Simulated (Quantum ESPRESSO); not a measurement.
# square CdCl₂ monolayer: density of states by element and shell

Square CdCl₂ monolayer, a = 3.749 Å in the plane. An LDA calculation by Quantum ESPRESSO (a plane-wave cutoff of 544 eV and 8 × 8 × 1 k-points). The curves are smoothed (Gaussian, σ = 0.16 eV). Zero is the top of the valence band.

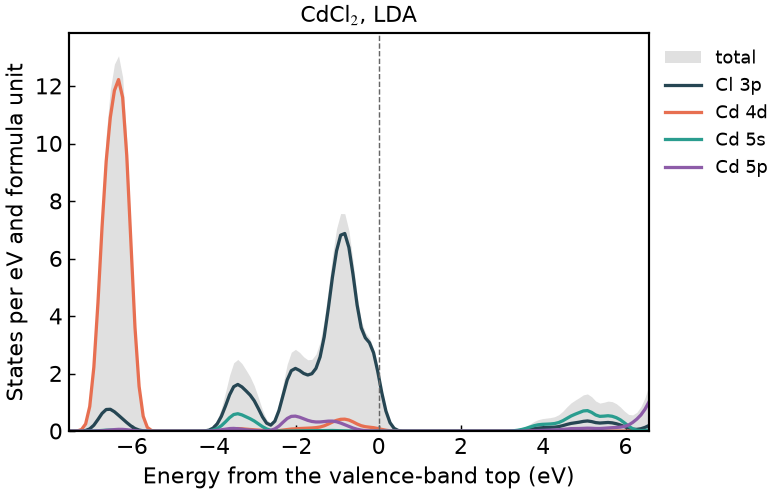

**What are the lowest empty states made of?** A mix of Cd 5s (54 %) and Cl 3p (27 %), counted over 1.5 eV from the edge.

**Which shell makes up most of the top of the valence band?** Almost purely Cl 3p (93 %), counted over the uppermost 1 eV.

**Which shell gives the states between −6.9 and −5.8 eV, and how many electrons per formula unit do they hold?** Nearly all Cd 4d (93 %); 10 electrons.

With LDA, a closed shell like Cd 4d comes out too close to the valence-band top. LDA as a rule gives too small a gap.

Wall times in the study that this comes from, which may hold more runs than are used here (LDA, CdCl2, 3 atoms, k-mesh 8×8×1, cutoff 544.2 eV), all on 4 MPI ranks of Arm Neoverse V1, shared host:

| program | run | wall time |
| --- | --- | --- |
| Quantum ESPRESSO's pw.x | SCF | 23 s |
| Quantum ESPRESSO's projwfc.x | projections | 1 s |

Each time is that of one step. Some steps read the files of earlier runs, which need not all be listed here.

[This study's Quantum ESPRESSO runs used version 7.5.]
